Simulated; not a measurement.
**Single-point calculation, with input and output: LuNi₂Si₂**

- system: LuNi₂Si₂ (I4/mmm, 5 atoms in the cell)
- method: DFT PBEsol, scalar-relativistic, plane waves, PAW, spin-polarised

The structure derives from an entry of the Crystallography Open Database. Figures and captions count atoms from 1; the log counts them from 0 in places.

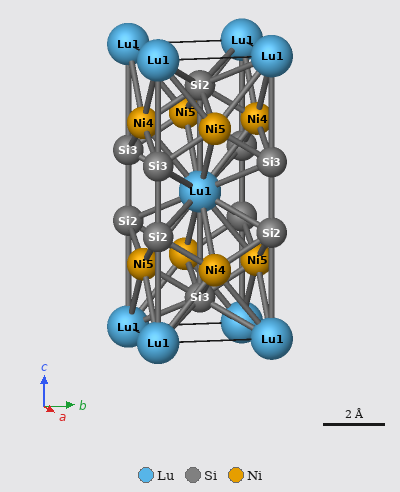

**Figure 1.** The structure as given in the input (ball-and-stick view of the cell 2 times as large as that of the calculation, set on its symmetry axes, seen slightly off an axis; atoms are numbered from 1 in the order of the input). An atom can appear more than once, as a periodic image.

**Input file**
```yaml
crystal:
  lattice:
    - [3.905, 0.0, 0.0]
    - [0.0, 3.905, 0.0]
    - [-1.9525, -1.9525, 4.7475]
  atoms:
    - { symbol: Lu, position: [0.0, 0.0, 0.0] }
    - { symbol: Si, position: [0.375, 0.375, 0.75] }
    - { symbol: Si, position: [0.625, 0.625, 0.25] }
    - { symbol: Ni, position: [0.25, 0.75, 0.5] }
    - { symbol: Ni, position: [0.75, 0.25, 0.5] }
magnetization:
  spin_polarized: true
basis:
  ecutwfc: 420
  fft_grid_basis: typed
kpoints:
  mp_grid: { grid: [10, 10, 10] }
hamiltonian:
  xc: pbesol
  pseudopotentials: { kind: paw }
scf:
  occupations: { method: gaussian, width: 0.05 }
output:
  forces: true
  stress: true
  eigenvalues: true
  bader: true
  write_density: true
  volumetric_format: npy
  populations: true
```

Run on 2 threads of Arm Neoverse N1, 98 GiB of memory available, shared host.

Run as:
```bash
dft run input.yaml --threads 2 --pin off --max-ram 4096MiB --backend cpu --events-out ev --progress --plain --runs-dir out
```

**The program's output**
```
Lu: projections on atomic orbitals take those of the free atom [Kr 4d10] 4f14 5s2 5p6 5d1 6s2, of charge +0.00 (hamiltonian.pseudopotentials.projection_atoms); the dataset's partial waves leave at most 5.1e-5 of an orbital's norm unspanned inside its sphere
Engine: dft, aarch64-unknown-linux-gnu
Pseudopotentials: kind: paw
Pseudopotential: Lu, paw, valence charge 25, recommended cutoff 420 eV (normal), Lu.paw
Pseudopotential: Si, paw, valence charge 4, recommended cutoff 420 eV (normal), Si.paw
Pseudopotential: Ni, paw, valence charge 18, recommended cutoff 420 eV (normal), Ni.paw
Functional definition: PBEsol
  exchange = pbesol_x
  correlation = pbesol_c
Crystal: 5 atoms, lattice volume = 72.395 Å³
Basis set: ecut = 420 eV, 1403 PW (Γ), exchange–correlation on 54×54×80 points (8 copies of the dense FFT grid, shifted against one another)
Bands: 42, of which v1, the nominal top of the filled ones, is band 35 counted from 1 (34 counted from 0)
Symmetry: 16 space group operations
Space group: I4/mmm (ITA 139), of the structure as read, at distance tolerance 4.2e-5 Å
k-points: 102 of 1000
Non-local potential: Lu, projectors of the file, l = 0: 3, l = 1: 2, l = 2: 2, l = 3: 3
Non-local potential: Si, projectors of the file, l = 0: 2, l = 1: 2, l = 2: 2
Non-local potential: Ni, projectors of the file, l = 0: 3, l = 1: 2, l = 2: 3, l = 3: 1
PAW form: soft (Blöchl's): semilocal exchange-correlation on the pseudo side does not see the compensation charge
PAW frozen core: Lu, regenerated for the run's functional, and the local potential with it (the file was generated under x = pbe(κ = 0.804, μ = 0.2195149727645171), c = pbe(β = 0.06672455060314922))
PAW frozen core: Si, regenerated for the run's functional, and the local potential with it (the file was generated under x = pbe(κ = 0.804, μ = 0.2195149727645171), c = pbe(β = 0.06672455060314922))
PAW frozen core: Ni, regenerated for the run's functional, and the local potential with it (the file was generated under x = pbe(κ = 0.804, μ = 0.2195149727645171), c = pbe(β = 0.06672455060314922))
PAW one-centre angular grid: Lu, 590 points (default); XC on 64 Gauss nodes
PAW one-centre angular grid: Si, 110 points (default); XC on 64 Gauss nodes
PAW one-centre angular grid: Ni, 590 points (default); XC on 64 Gauss nodes
Initial density: superposition of atomic densities (chi_scale 0.1, normalization cell, long waves kept (reshape's long-wave potential 0.00 eV rms))
Initial wavefunctions: pseudopotential atomic-orbital guess
Functional: x = pbesol(κ = 0.804, μ = 0.12345679012345678), c = pbesol(β = 0.046)
SCF iter   1: F=—  HF=-27469.726252 eV  |F-HF|=—  |Δ(HF+E_count)|=         —  Δρ=5.96e-2 (↑5.96e-2 ↓5.96e-2)  dr2=8.29e0  dr2_m=0.00e0  M=0.000 μB ∫|m|=0.000 μB  β_m=0.30  ethr=3.10e-3  ⟨swp⟩=6.6  Hψ=19512  notcnv=0  defer=9
preconditioner: auto → Kerker (q_TF=auto, 2.707 Å⁻¹)  [metal: Δε(μ)=0.003 eV  Ē_g=10.407 eV  σ=0.050 eV  W_gap=0.04  n_scr=32 (ndim 8)  ℏωp=31.2 eV  f_vac=0.000  D(μ)=6.22/eV (n_scr^D=76)]
spin=Collinear: Kerker preconditioning applied to the charge; magnetization (m = ρ↑ − ρ↓) channel mixes plain (no charge-response kernel on spin).
SCF iter   2: F=—  HF=-27469.199883 eV  |F-HF|=—  |Δ(HF+E_count)|=   5.26e-1  Δρ=4.09e-2 (↑4.09e-2 ↓4.09e-2)  dr2=3.18e0  dr2_m=0.00e0  M=0.000 μB ∫|m|=0.000 μB  β_m=0.24  ethr=3.10e-3  ⟨swp⟩=4.0  Hψ=10127  notcnv=0  defer=200
SCF iter   3: F=—  HF=-27466.997289 eV  |F-HF|=—  |Δ(HF+E_count)|=    2.20e0  Δρ=7.57e-2 (↑5.58e-2 ↓7.57e-2)  dr2=9.04e-1  dr2_m=2.74e0  M=3.054 μB ∫|m|=3.054 μB  ethr=3.10e-3  ⟨swp⟩=3.0  Hψ=7050  notcnv=0  defer=204
Mixer restart at iter 3: flushing history
SCF iter   4: F=—  HF=-27468.594747 eV  |F-HF|=—  |Δ(HF+E_count)|=         —  Δρ=3.41e-2 (↑3.41e-2 ↓3.36e-2)  dr2=3.92e-1  dr2_m=6.58e-1  M=1.013 μB ∫|m|=1.037 μB  β_m=0.24  ethr=1.31e-3  ⟨swp⟩=3.6  Hψ=19214  notcnv=0  defer=374
SCF iter   5: F=—  HF=-27468.649110 eV  |F-HF|=—  |Δ(HF+E_count)|=   5.44e-2  Δρ=3.43e-2 (↑2.60e-2 ↓3.43e-2)  dr2=2.65e-1  dr2_m=5.40e-1  M=0.857 μB ∫|m|=0.880 μB  β_m=0.62  ethr=5.69e-4  ⟨swp⟩=2.5  Hψ=15621  notcnv=0  defer=395
SCF iter   6: F=—  HF=-27468.911185 eV  |F-HF|=—  |Δ(HF+E_count)|=   2.62e-1  Δρ=3.30e-2 (↑3.30e-2 ↓1.20e-2)  dr2=9.24e-1  dr2_m=9.28e-2  M=0.472 μB ∫|m|=0.508 μB  β_m=0.59  ethr=3.84e-4  ⟨swp⟩=4.1  Hψ=18918  notcnv=0  defer=397
SCF iter   7: F=—  HF=-27468.849039 eV  |F-HF|=—  |Δ(HF+E_count)|=   6.21e-2  Δρ=1.16e-2 (↑5.01e-3 ↓1.16e-2)  dr2=1.67e-1  dr2_m=8.54e-3  M=0.066 μB ∫|m|=0.135 μB  β_m=0.62  ethr=3.84e-4  ⟨swp⟩=4.0  Hψ=19962  notcnv=0  defer=389
SCF iter   8: F=—  HF=-27468.836397 eV  |F-HF|=—  |Δ(HF+E_count)|=   1.26e-2  Δρ=3.72e-3 (↑3.72e-3 ↓1.85e-3)  dr2=7.39e-3  dr2_m=3.15e-3  M=0.105 μB ∫|m|=0.126 μB  β_m=0.73  ethr=2.42e-4  ⟨swp⟩=2.6  Hψ=15186  notcnv=0  defer=394
SCF iter   9: F=—  HF=-27468.840651 eV  |F-HF|=—  |Δ(HF+E_count)|=   4.25e-3  Δρ=3.97e-3 (↑3.97e-3 ↓1.76e-3)  dr2=1.66e-2  dr2_m=9.09e-4  M=0.079 μB ∫|m|=0.087 μB  β_m=0.73  ethr=1.07e-5  ⟨swp⟩=3.0  Hψ=20728  notcnv=0  defer=394
SCF iter  10: F=—  HF=-27468.837733 eV  |F-HF|=—  |Δ(HF+E_count)|=   2.92e-3  Δρ=2.48e-3 (↑2.48e-3 ↓1.36e-3)  dr2=7.99e-3  dr2_m=2.21e-4  M=0.043 μB ∫|m|=0.045 μB  β_m=0.71  ethr=1.07e-5  ⟨swp⟩=3.0  Hψ=16342  notcnv=0  defer=391
SCF iter  11: F=—  HF=-27468.836958 eV  |F-HF|=—  |Δ(HF+E_count)|=   7.75e-4  Δρ=5.10e-4 (↑5.10e-4 ↓2.17e-4)  dr2=2.15e-4  dr2_m=4.56e-5  M=0.011 μB ∫|m|=0.013 μB  β_m=0.86  ethr=1.07e-5  ⟨swp⟩=1.7  Hψ=10223  notcnv=0  defer=391
Mixer restart at iter 11: flushing history
SCF iter  12: F=—  HF=-27468.836968 eV  |F-HF|=—  |Δ(HF+E_count)|=         —  Δρ=1.62e-4 (↑1.62e-4 ↓1.62e-4)  dr2=4.45e-5  dr2_m=0.00e0  M=0.000 μB ∫|m|=0.000 μB  β_m=0.86  ethr=3.11e-7  ⟨swp⟩=7.1  Hψ=13652  notcnv=0  defer=179
SCF iter  13: F=—  HF=-27468.837024 eV  |F-HF|=—  |Δ(HF+E_count)|=   5.61e-5  Δρ=5.71e-4 (↑5.71e-4 ↓5.71e-4)  dr2=6.98e-4  dr2_m=0.00e0  M=0.000 μB ∫|m|=0.000 μB  β_m=0.86  ethr=6.45e-8  ⟨swp⟩=2.9  Hψ=10689  notcnv=0  defer=180
SCF iter  14: F=—  HF=-27468.836953 eV  |F-HF|=—  |Δ(HF+E_count)|=   7.12e-5  Δρ=2.65e-5 (↑2.65e-5 ↓2.65e-5)  dr2=3.04e-6  dr2_m=0.00e0  M=0.000 μB ∫|m|=0.000 μB  β_m=0.93  ethr=6.45e-8  ⟨swp⟩=2.3  Hψ=7820  notcnv=0  defer=180
SCF iter  15: F=—  HF=-27468.836952 eV  |F-HF|=—  |Δ(HF+E_count)|=   5.76e-7  Δρ=1.73e-5 (↑1.73e-5 ↓1.73e-5)  dr2=5.83e-7  dr2_m=0.00e0  M=0.000 μB ∫|m|=0.000 μB  β_m=0.80  ethr=4.41e-9  ⟨swp⟩=3.0  Hψ=8979  notcnv=0  defer=180
SCF iter  16: F=—  HF=-27468.836952 eV  |F-HF|=—  |Δ(HF+E_count)|=   6.28e-8  Δρ=1.65e-5 (↑1.65e-5 ↓1.65e-5)  dr2=6.02e-7  dr2_m=0.00e0  M=0.000 μB ∫|m|=0.000 μB  β_m=0.65  ethr=8.45e-10  ⟨swp⟩=3.0  Hψ=7906  notcnv=0  defer=180
SCF iter  17: F=—  HF=-27468.836952 eV  |F-HF|=—  |Δ(HF+E_count)|=   2.74e-7  Δρ=8.15e-6 (↑8.15e-6 ↓8.15e-6)  dr2=1.39e-7  dr2_m=0.00e0  M=0.000 μB ∫|m|=0.000 μB  β_m=0.71  ethr=8.45e-10  ⟨swp⟩=2.1  Hψ=5827  notcnv=0  defer=180
SCF iter  18: F=-27468.836952 eV  HF=-27468.836952 eV  |F-HF|=1.43e-8  |Δ(HF+E_count)|=   3.99e-8  Δρ=2.35e-6 (↑2.35e-6 ↓2.35e-6)  dr2=1.35e-8  dr2_m=0.00e0  M=0.000 μB ∫|m|=0.000 μB  ethr=1.45e-10  ⟨swp⟩=11.7  Hψ=24905  notcnv=0
SCF 1 converged in 18 iterations: F = -27468.836952 eV  dr2 = 1.35e-8
  greatest PAW one-centre occupation: 1.001 electrons in one spin orbital (limit 2), on the Ni atom at site 4 (counted from 0), in its partial waves of l = 1
```

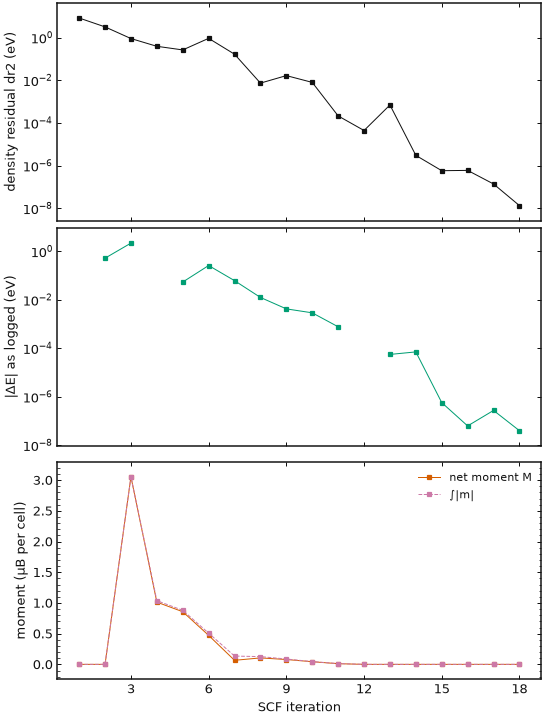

**Figure 2.** Convergence of the self-consistent field: density residual dr2, size of the energy change and magnetic moment against the SCF iteration. The residual falls unevenly and jumps up by a factor of two or more 3 times on the way down. The net moment starts and ends at 0.0 μB per cell, with excursions between 0.0 and 3.1 on the way, and ∫|m| falls to zero.

```
SCF converged after 18 iterations
Magnetization: 0.0000 μB (34.5000 up, 34.5000 down)
Absolute magnetization: 0.0000 μB (∫|ρ↑−ρ↓|)
Spin contamination: 0.0000 ħ² per cell (⟨S²⟩ above its minimum at these occupations)
Per-site moments (μB) at R_I (Å): [(0.0, 1.2397793534641068), (0.0, 0.9425357381748538), (0.0, 0.9425357381748538), (0.0, 0.9425357381748538), (0.0, 0.9425357381748538)]
Free energy (F): -27468.836952 eV
Harris-Foulkes:  -27468.836952 eV  (|F-HF|=1.43e-8)
Internal energy: -27468.830787 eV  (E = F + TS)
E sigma→0 (E₀):  -27468.833869 eV
Entropy (-TS):   -0.006164 eV (-1.233 meV/atom)
Fermi energy:    14.969005 eV
--- Per-component energies (eV) ---
  E_band       = -580.585260
  E_kinetic    = 1076.397135
  E_local      = -15355.583937  (includes V_loc(G=0)·N_el)
  E_nonlocal   = 1904.064670
  E_hartree    = 6538.027748
  E_xc         = -500.377030
  E_vxc        = -577.166227  (∫ρ·V_xc dr)
  E_paw        = -11443.845105  (= ΣΔE_a)
  E_vpaw       = -704.364768  (= ΣTr[D̂ρ^β])
  E_aug_tail   = 0.001112  (compensation charges beyond the density's cutoff)
  E_ewald      = -9689.165246
  E_core_change = 1.649867  (= ΣΔE_core)
  E_smearing   = -0.006164  (= −TS)
  E_closure    = -0.000000  (closes the sum)
  Σ components = -27468.836952   (vs F -27468.836952, Δ=0.00e0)
--- Forces (eV/Å), atoms counted from 1 ---
  atom   1  Lu    -0.00000000     0.00000000     0.00000000
  atom   2  Si    -0.00000000     0.00000000    -0.12682720
  atom   3  Si     0.00000000     0.00000000     0.12682720
  atom   4  Ni     0.00000000     0.00000000    -0.00000000
  atom   5  Ni     0.00000000     0.00000000     0.00000000
  max |Σ_I F_I| component: 2.17e-19 eV/Å
--- Stress (GPa, compression-positive) ---
       -4.216074       0.000000       0.000000
        0.000000      -4.216074       0.000000
        0.000000       0.000000      -4.017386
  P = ⅓ Tr σ = -4.1498 GPa (-41.498 kbar)
--- Band table (eV; the first three rows and the last of 204) ---
  k-point 0 ↑: bands = ["-88.0781", "-88.0727", "-48.6421", "-48.6421", "-48.6353", "-48.6286", "-48.6075", "-48.6075", "-40.7792", "-11.4852", "-11.4593", "-11.4593", "3.5902", "8.3144", "9.0875", "10.3664", "10.3664", "10.3808", "10.4056", "10.4056", "10.4162", "10.4581", "11.5149", "11.5149", "11.8040", "12.1625", "12.6836", "12.6836", "13.1625", "13.3229", "13.5337", "13.7460", "13.7460", "14.1560", "14.4908", "16.7996", "16.7996", "18.2635", "18.7957", "19.0363", "19.7688", "20.0217"]
  k-point 1 ↑: bands = ["-88.0781", "-88.0727", "-48.6421", "-48.6421", "-48.6353", "-48.6286", "-48.6075", "-48.6075", "-40.7792", "-11.4861", "-11.4593", "-11.4593", "3.6586", "7.8699", "9.4501", "10.3672", "10.3672", "10.3826", "10.4058", "10.4058", "10.4148", "10.4660", "11.5108", "11.5108", "11.8100", "12.1304", "12.6574", "12.6574", "13.0242", "13.4235", "13.5412", "13.7721", "13.7721", "14.1559", "14.6440", "16.9015", "16.9015", "18.2459", "18.8385", "18.8869", "19.6366", "20.5635"]
  k-point 2 ↑: bands = ["-88.0781", "-88.0727", "-48.6421", "-48.6421", "-48.6353", "-48.6286", "-48.6075", "-48.6075", "-40.7792", "-11.4883", "-11.4593", "-11.4593", "3.8609", "7.1718", "9.8663", "10.3691", "10.3691", "10.3875", "10.4068", "10.4068", "10.4113", "10.4797", "11.5007", "11.5007", "11.8259", "12.0995", "12.5901", "12.5901", "12.7583", "13.5478", "13.7261", "13.8437", "13.8437", "14.1559", "14.9565", "17.1841", "17.1841", "18.2001", "18.5611", "19.1692", "19.5729", "20.6721"]
  k-point 101 ↓: bands = ["-88.0754", "-88.0754", "-48.6458", "-48.6458", "-48.6318", "-48.6318", "-48.6044", "-48.6044", "-40.7756", "-11.5395", "-11.5387", "-11.4681", "5.8377", "8.1685", "9.4875", "9.5287", "10.4086", "10.4089", "10.4147", "10.4207", "10.4269", "10.4297", "10.4631", "11.5510", "11.8768", "11.9692", "12.1317", "12.4163", "12.5259", "12.5638", "13.2835", "13.2994", "13.3142", "13.4132", "14.5270", "14.5606", "17.4004", "18.9707", "19.7056", "20.3303", "20.4106", "20.9228"]
--- Löwdin populations: 5 sites ---
  site symbol       q [e]    m [muB]
     0     Lu     24.8680     0.0000
     1     Si      4.3127     0.0000
     2     Si      4.3127     0.0000
     3     Ni     17.4856     0.0000
     4     Ni     17.4856     0.0000
  spilling = 0.007760 (of n_electrons = 69.000000)
--- Bader charges: 5 sites ---
  site symbol  charge [e]  shift [e]    m [muB]
     0     Lu      1.5951     0.0000     0.0000
     1     Si     -0.1736     0.0049     0.0000
     2     Si     -0.1737     0.0049     0.0000
     3     Ni     -0.6239     0.0049     0.0000
     4     Ni     -0.6239     0.0049     0.0000
  estimated error of the sums over rays = 8.1e-4 e
```

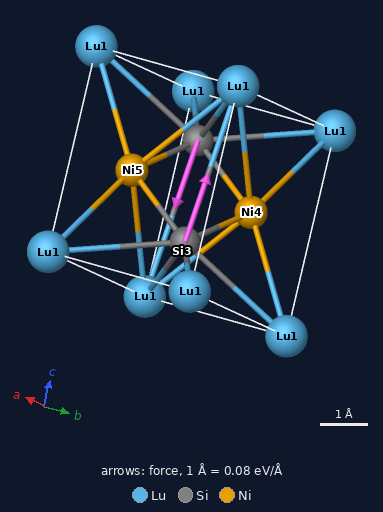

**Figure 3.** Forces on the atoms as pink arrows (ball-and-stick view of the cell of the calculation, seen at an oblique angle; atoms are numbered from 1 in the order of the input). The largest act on Si2, Si3 (0.13 eV/Å). The geometry is not a stationary point of this energy.

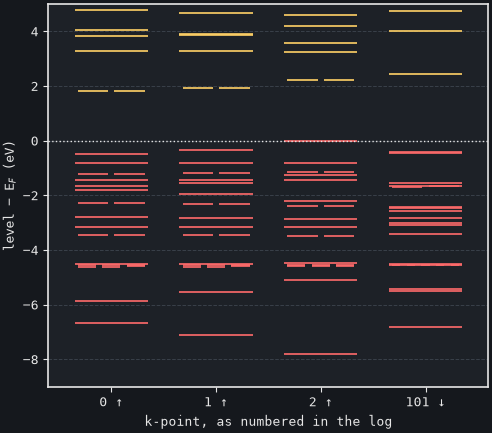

**Figure 4.** Kohn–Sham levels near the Fermi level (dotted) at the few k-points that the log prints; levels within 0.02 eV of each other stand side by side. The system is metallic on the full mesh.

**Summary**

| quantity | value |
| --- | --- |
| outcome | converged |
| space group (tolerance 0.01 Å) | I4/mmm (139) |
| electrons treated | 69 |
| free energy | −27468.8370 eV |
| Fermi energy | 14.969 eV |
| gap on the k-point mesh | none (metallic) |
| net moment of the cell | 0.00 μB |
| integrated absolute moment | 0.00 μB |
| pressure | −4.15 GPa |
| largest force (length of the vector) | 0.127 eV/Å |
| wall time | 90 s (CPU time 2.9 min) |
| peak memory | 0.7 GiB |

The program warns: spin is on but no starting moments are given.
